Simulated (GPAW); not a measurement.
Consider Ni3S2 (R3m).

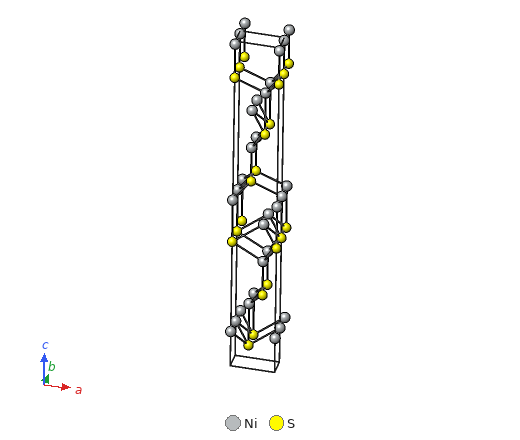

The structure (nickel light grey, sulfur yellow). Bonds to atoms that aren't drawn are left out. 1×2×1 conventional cells are drawn. Some periodic images of atoms are drawn too.

```cif
data_structure
_symmetry_space_group_name_H-M 'P 1'
_symmetry_Int_Tables_number 1
_cell_length_a 7.1798
_cell_length_b 7.1798
_cell_length_c 7.1798
_cell_angle_alpha 27.347
_cell_angle_beta 27.347
_cell_angle_gamma 27.347
_cell_volume 68.92
loop_
_atom_site_label
_atom_site_type_symbol
_atom_site_fract_x
_atom_site_fract_y
_atom_site_fract_z
_atom_site_occupancy
Ni1 Ni 0.48998 0.48998 0.48998 1
Ni2 Ni 0.00923 0.00923 0.00923 1
Ni3 Ni 0.89492 0.89492 0.89492 1
S4 S 0.11283 0.11283 0.11283 1
S5 S 0.61804 0.61804 0.61804 1
```

Absorber: atom 5, with 3 Ni at 2.28 Å, 3 Ni at 2.30 Å and 1 Ni at 2.65 Å (7-fold, site symmetry 3m). Method: GPAW, LDA, excited-electron core hole (neutral cell), 15-atom cell with 5.9 Å between holes, 4×4×3 k points, dipole transitions, Gaussian full width 0.9 eV up to 4 eV, rising linearly to 3.5 eV at 25 eV.

What does the S K edge look like?

Main maxima up to 24 eV above the zero (height): 0.4 eV (1.73), 2.3 eV (0.91), 6.2 eV (2.25) and 16.4 eV (1.00). A K edge sees empty p states; the first features are S p mixed into the empty d states of the Ni neighbours, and the broad ones above probably into the cations' higher empty bands. The total-energy difference is 2458.12 eV. The functional leaves an error in such absolute values: in the free atom LDA prices this hole 9.1 eV below PBE (computed apart), and PBE is itself good to a few eV.

The S K spectrum (energy from the lowest empty level; intensity scaled to a mean of 1 over the first 20 eV; polarised curves are means over the symmetry-equivalent atoms):

| E (eV) | isotropic | ε ⊥ c | ε ∥ c |
| --- | --- | --- | --- |
| -2.0 | 0.00 | 0.00 | 0.00 |
| -0.5 | 0.27 | 0.35 | 0.12 |
| 1.0 | 1.04 | 1.33 | 0.46 |
| 2.5 | 0.87 | 0.21 | 2.18 |
| 4.0 | 0.67 | 0.26 | 1.50 |
| 5.5 | 1.66 | 1.81 | 1.34 |
| 7.0 | 1.78 | 2.04 | 1.26 |
| 8.5 | 1.15 | 1.27 | 0.92 |
| 10.0 | 0.79 | 0.92 | 0.53 |
| 11.5 | 0.77 | 0.82 | 0.69 |
| 13.0 | 0.79 | 0.75 | 0.88 |
| 14.5 | 0.81 | 0.73 | 0.96 |
| 16.0 | 0.99 | 1.04 | 0.88 |
| 17.5 | 0.91 | 0.98 | 0.77 |
| 19.0 | 0.73 | 0.77 | 0.66 |
| 20.5 | 0.72 | 0.73 | 0.71 |
| 22.0 | 0.72 | 0.71 | 0.74 |
| 23.5 | 0.69 | 0.64 | 0.78 |
| 25.0 | 0.72 | 0.61 | 0.93 |
| 26.5 | 0.78 | 0.66 | 1.04 |
| 28.0 | 0.79 | 0.67 | 1.02 |
| 29.5 | 0.68 | 0.62 | 0.80 |
| 31.0 | 0.58 | 0.57 | 0.60 |

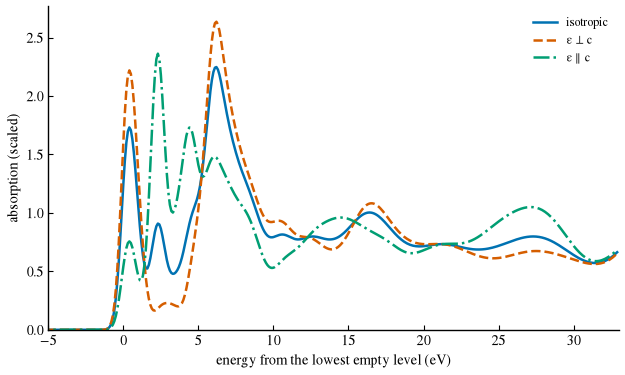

The S K edge.

The hole lies in one spin channel, while the script sums the empty states of both and takes the lower zero; where the two channels are split, this blurs and shifts the curve. The unit cell's mesh shows no gap over 0.35 eV. That is right for a metallic compound; for a small-gap or correlated insulator it would be the fault of the functional or of the assumed magnetic order, and the hole would be screened too well. The crystal has 2 inequivalent S sites and not all are shown here, while a measurement adds them all. The starting moments shrank to 0.00 μB or less, so this is hardly a magnetic state. The holes are only 5.9 Å apart, so the shape is probably not converged with cell size; no larger cell was run here. The mesh is coarse (0.32 Å⁻¹ between points), so small maxima may be mesh ripples. The structure is a computed Materials Project entry and may be a hypothetical form.

Wall times of the underlying runs (GPAW, LDA, spin-polarised, Ni3S2, cutoff 430 eV), all on 4 MPI ranks of Intel Xeon Platinum 8375C at 2.90GHz (Ice Lake), shared host:

| run | atoms | k-mesh | spectrum's k-mesh | empty bands | core hole | wall time |
| --- | --- | --- | --- | --- | --- | --- |
| SCF | 5 | 8×8×8 | – | – | – | 4.4 min |
| core-level spectrum | 15 | 3×3×3 | 4×4×3 | 171 | XCH | 6 min |

[Banner, clock and machine lines of the logs are left out without a mark of their own.]

[Logs are printed without paths, hosts, clocks, repeated set-up lines and the standing remarks that a program may print on its own settings, such as how far it seeks lower states.]

[Hosts, paths, dates, database ids (printed as entryN), source tags and the programs' standing remarks are cut or masked in the printed files.]

[Lists of maxima count a maximum above −3 eV only where it reaches 4 % of the highest in the window and stands out from its surroundings by 2 % of it (1.5 % where it reaches 55 %); shoulders and weaker maxima are passed over, and of the rest the first, up to two pre-edge ones and the few strongest are named.]
